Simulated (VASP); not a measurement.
## Run report: Pt, geometry relaxation (part 1 of 2)

- system: Pt (1 atom in the cell)
- method: Kohn-Sham DFT of a periodic cell, r2SCAN with rVV10, VASP PAW PBE potentials, recommended, no spin polarisation (VASP 6.6.1)

The structure derives from an entry of the Crystallography Open Database.

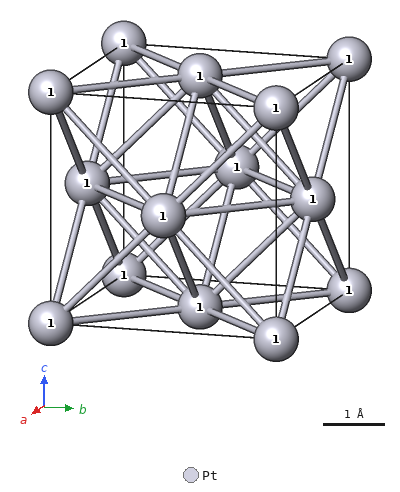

Fig. 1: The starting structure (ball-and-stick view of the cell 4 times as large as that of the calculation, set on its symmetry axes, seen slightly off an axis; atoms are numbered from 1 in the order of the input).

Key numbers

| quantity | value |
| --- | --- |
| outcome | converged |
| space group (tolerance 0.01 Å) | Fm-3m (225) |
| electrons treated | 10 |
| free energy | −51.3494 eV |
| Fermi energy | 10.832 eV |
| gap on the k-point mesh | none (metallic) |
| pressure | 0.00 GPa |
| final volume | 15.23 Å³ |
| largest force (length of the vector) at the end | under 0.001 eV/Å |
| final cell | a = 2.782 Å, b = 2.782 Å, c = 2.782 Å, α = 60.00°, β = 60.00°, γ = 60.00° |
| hardware | 1 thread of Intel Xeon (Granite Rapids), 192 GiB of memory available, shared host |
| wall time | 2.4 min |
| peak memory | 0.26 GiB |

Spin–orbit coupling is left out, which matters for Pt.

INCAR
```
PREC = Accurate
ENCUT = 520
EDIFF = 1E-7
ISMEAR = 0
SIGMA = 0.1
LREAL = False
LASPH = True
NELM = 60
ALGO = Normal
ISIF = 3
LWAVE = False
LCHARG = False
METAGGA = R2SCAN
LMIXTAU = True
LUSE_VDW = True
IVDW_NL = 2
BPARAM = 11.95
CPARAM = 0.0093
IBRION = 2
NSW = 80
EDIFFG = -0.002
```

KPOINTS
```
regular mesh
0
Gamma
  18 18 18
```

POSCAR
```
Pt
1.0
    0.0000000000      1.9609000000      1.9609000000
    1.9609000000      0.0000000000      1.9609000000
    1.9609000000      1.9609000000      0.0000000000
Pt
1
Direct
    0.0000000000      0.0000000000      0.0000000000
```

Launch command:
```bash
cat potpaw_PBE.64/Pt/POTCAR > POTCAR
mpirun -np 1 vasp_std > vasp.out
```

OSZICAR
```
N       E                     dE             d eps       ncg     rms          rms(c)
DAV:   1    -0.103013553615E+02   -0.10301E+02   -0.57119E+03  3662   0.107E+03
DAV:   2    -0.541978191342E+02   -0.43896E+02   -0.42159E+02  3714   0.192E+02
DAV:   3    -0.546273569888E+02   -0.42954E+00   -0.42504E+00  4189   0.194E+01
DAV:   4    -0.546287574954E+02   -0.14005E-02   -0.14003E-02  4057   0.117E+00
DAV:   5    -0.546287680243E+02   -0.10529E-04   -0.10528E-04  3952   0.888E-02    0.134E+01
DAV:   6    -0.509027238741E+02    0.37260E+01   -0.36755E+00  3591   0.165E+01    0.638E+00
DAV:   7    -0.512211410101E+02   -0.31842E+00   -0.58469E-01  3520   0.444E+00    0.453E+00
DAV:   8    -0.513145546712E+02   -0.93414E-01   -0.29955E-01  3595   0.361E+00    0.853E-01
DAV:   9    -0.513450340105E+02   -0.30479E-01   -0.36681E-02  3634   0.136E+00    0.187E-01
DAV:  10    -0.513477408394E+02   -0.27068E-02   -0.45390E-03  3670   0.500E-01    0.703E-02
DAV:  11    -0.513474580826E+02    0.28276E-03   -0.24129E-04  3652   0.147E-01    0.930E-02
DAV:  12    -0.513481248833E+02   -0.66680E-03   -0.39290E-04  3598   0.125E-01    0.458E-03
DAV:  13    -0.513481264467E+02   -0.15634E-05   -0.20845E-05  3598   0.375E-02    0.896E-03
DAV:  14    -0.513481268228E+02   -0.37605E-06   -0.13431E-06  3838   0.102E-02    0.416E-03
DAV:  15    -0.513481309897E+02   -0.41669E-05   -0.38271E-06  3550   0.139E-02    0.634E-04
DAV:  16    -0.513481311424E+02   -0.15271E-06   -0.12975E-07  3512   0.348E-03    0.184E-04
DAV:  17    -0.513481311448E+02   -0.24420E-08   -0.20829E-09  1789   0.433E-04
   1 F= -.51348131E+02 E0= -.51343061E+02  d E =-.513481E+02
       N       E                     dE             d eps       ncg     rms          rms(c)
DAV:   1    -0.514582865205E+02   -0.11016E+00   -0.28994E+00  3579   0.182E+01    0.222E+00
DAV:   2    -0.513315638318E+02    0.12672E+00   -0.48200E-01  3557   0.542E+00    0.900E-01
DAV:   3    -0.513372495058E+02   -0.56857E-02   -0.11739E-02  3550   0.115E+00    0.744E-01
DAV:   4    -0.513317573876E+02    0.54921E-02   -0.57666E-02  3589   0.144E+00    0.402E-01
DAV:   5    -0.513390730226E+02   -0.73156E-02   -0.21849E-02  3521   0.984E-01    0.324E-02
DAV:   6    -0.513391112126E+02   -0.38190E-04   -0.17078E-04  3827   0.138E-01    0.113E-02
DAV:   7    -0.513391442272E+02   -0.33015E-04   -0.27944E-05  3558   0.629E-02    0.749E-03
DAV:   8    -0.513391465462E+02   -0.23190E-05   -0.21958E-06  3719   0.143E-02    0.245E-03
DAV:   9    -0.513391471154E+02   -0.56914E-06   -0.50250E-07  3579   0.734E-03    0.719E-04
DAV:  10    -0.513391471612E+02   -0.45850E-07   -0.18894E-08  1772   0.156E-03
   2 F= -.51339147E+02 E0= -.51333799E+02  d E =0.898398E-02
       N       E                     dE             d eps       ncg     rms          rms(c)
DAV:   1    -0.514137503873E+02   -0.74603E-01   -0.15839E+00  3587   0.135E+01    0.177E+00
DAV:   2    -0.513461452221E+02    0.67605E-01   -0.23702E-01  3556   0.393E+00    0.523E-01
DAV:   3    -0.513481163023E+02   -0.19711E-02   -0.71377E-03  3552   0.921E-01    0.452E-01
DAV:   4    -0.513491558235E+02   -0.10395E-02   -0.60646E-03  3884   0.477E-01    0.214E-01
DAV:   5    -0.513493086767E+02   -0.15285E-03   -0.64001E-04  4077   0.238E-01    0.203E-02
DAV:   6    -0.513493328344E+02   -0.24158E-04   -0.12818E-04  3574   0.122E-01    0.980E-03
DAV:   7    -0.513493552432E+02   -0.22409E-04   -0.96794E-06  3549   0.372E-02    0.635E-03
DAV:   8    -0.513493558144E+02   -0.57113E-06   -0.36311E-06  3820   0.165E-02    0.562E-04
DAV:   9    -0.513493562036E+02   -0.38923E-06   -0.77462E-08  3359   0.376E-03    0.449E-04
DAV:  10    -0.513493562127E+02   -0.91421E-08   -0.11185E-09  1767   0.412E-04
   3 F= -.51349356E+02 E0= -.51344216E+02  d E =-.122507E-02
```

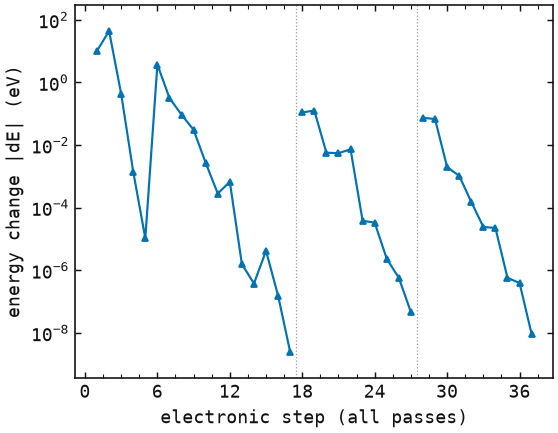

Fig. 2: Convergence of the self-consistent field: energy change |dE| against the electronic step. Each stretch between dotted lines is the SCF of one geometry step of a relaxation. The 3 ionic steps take 10 to 17 electronic steps each. The density is held fixed in the first few steps, and dE rises again when its update begins.

Parts of OUTCAR
```
PREC = Accurate
   ENCUT = 520
   EDIFF = 1E-7
   ISMEAR = 0
   LREAL = False
   LASPH = True
   NELM = 60
   ISIF = 3
   METAGGA = R2SCAN
   IVDW_NL = 2
   BPARAM = 11.95
   IBRION = 2
   NSW = 80
   EDIFFG = -0.002

 ion  position               nearest neighbor table
   1  0.000  0.000  0.000-

  LATTYP: Found a face centered cubic cell.
 ALAT       =     3.9218000000

  Lattice vectors:

 A1 = (   0.0000000000,   1.9609000000,   1.9609000000)
 A2 = (   1.9609000000,   0.0000000000,   1.9609000000)
 A3 = (   1.9609000000,   1.9609000000,   0.0000000000)

Analysis of symmetry for initial positions (statically):
=====================================================================
 Subroutine PRICEL returns:
 Original cell was already a primitive cell.

 Routine SETGRP: Setting up the symmetry group for a
 face centered cubic supercell.

 Subroutine GETGRP returns: Found 48 space group operations
 (whereof 48 operations were pure point group operations)
 out of a pool of 48 trial point group operations.

The static configuration has the point symmetry O_h .

Analysis of symmetry for dynamics (positions and initial velocities):
=====================================================================
 Subroutine PRICEL returns:
 Original cell was already a primitive cell.

 Routine SETGRP: Setting up the symmetry group for a
 face centered cubic supercell.

 Subroutine GETGRP returns: Found 48 space group operations
 (whereof 48 operations were pure point group operations)
 out of a pool of 48 trial point group operations.

The dynamic configuration has the point symmetry O_h .

 Subroutine INISYM returns: Found 48 space group operations
 (whereof 48 operations are pure point group operations),
 and found     1 'primitive' translations

----------------------------------------------------------------------------------------

                                     Primitive cell

  volume of cell :      15.0798

  direct lattice vectors                    reciprocal lattice vectors
     0.000000000  1.960900000  1.960900000    -0.254984956  0.254984956  0.254984956
     1.960900000  0.000000000  1.960900000     0.254984956 -0.254984956  0.254984956
     1.960900000  1.960900000  0.000000000     0.254984956  0.254984956 -0.254984956

  length of vectors
     2.773131374  2.773131374  2.773131374     0.441646899  0.441646899  0.441646899

  position of ions in fractional coordinates (direct lattice)
     0.000000000  0.000000000  0.000000000

  ion indices of the primitive-cell ions
   primitive index   ion index
                 1           1

----------------------------------------------------------------------------------------

 KPOINTS: regular mesh

Automatic generation of k-mesh.
 Grid dimensions read from file:
 generate k-points for:   18   18   18

 Generating k-lattice:

  Cartesian coordinates                     Fractional coordinates (reciprocal lattice)
    -0.014165831  0.014165831  0.014165831     0.055555556  0.000000000  0.000000000
     0.014165831 -0.014165831  0.014165831     0.000000000  0.055555556  0.000000000
     0.014165831  0.014165831 -0.014165831     0.000000000  0.000000000  0.055555556

  Length of vectors
     0.024535939  0.024535939  0.024535939

  Shift w.r.t. Gamma in fractional coordinates (k-lattice)
     0.000000000  0.000000000  0.000000000

 Subroutine IBZKPT returns following result:
 ===========================================

 Found    195 irreducible k-points:

 Following reciprocal coordinates:
            Coordinates               Weight
  0.000000  0.000000  0.000000      1.000000
  0.055556  0.000000  0.000000      8.000000
  0.111111  0.000000  0.000000      8.000000
  0.166667  0.000000  0.000000      8.000000
  0.222222  0.000000  0.000000      8.000000
  0.277778  0.000000  0.000000      8.000000
  0.333333  0.000000  0.000000      8.000000
  0.388889  0.000000  0.000000      8.000000
  0.444444  0.000000  0.000000      8.000000
  0.500000  0.000000  0.000000      4.000000
  0.055556  0.055556  0.000000      6.000000
  0.111111  0.055556  0.000000     24.000000
  0.166667  0.055556  0.000000     24.000000
  0.222222  0.055556  0.000000     24.000000
  0.277778  0.055556  0.000000     24.000000
  0.333333  0.055556  0.000000     24.000000
  0.388889  0.055556  0.000000     24.000000
  0.444444  0.055556  0.000000     24.000000
  0.500000  0.055556  0.000000     24.000000
 -0.444444  0.055556  0.000000     24.000000
 -0.388889  0.055556  0.000000     24.000000
 -0.333333  0.055556  0.000000     24.000000
 -0.277778  0.055556  0.000000     24.000000
 -0.222222  0.055556  0.000000     24.000000
 [... further k-points ...]
```
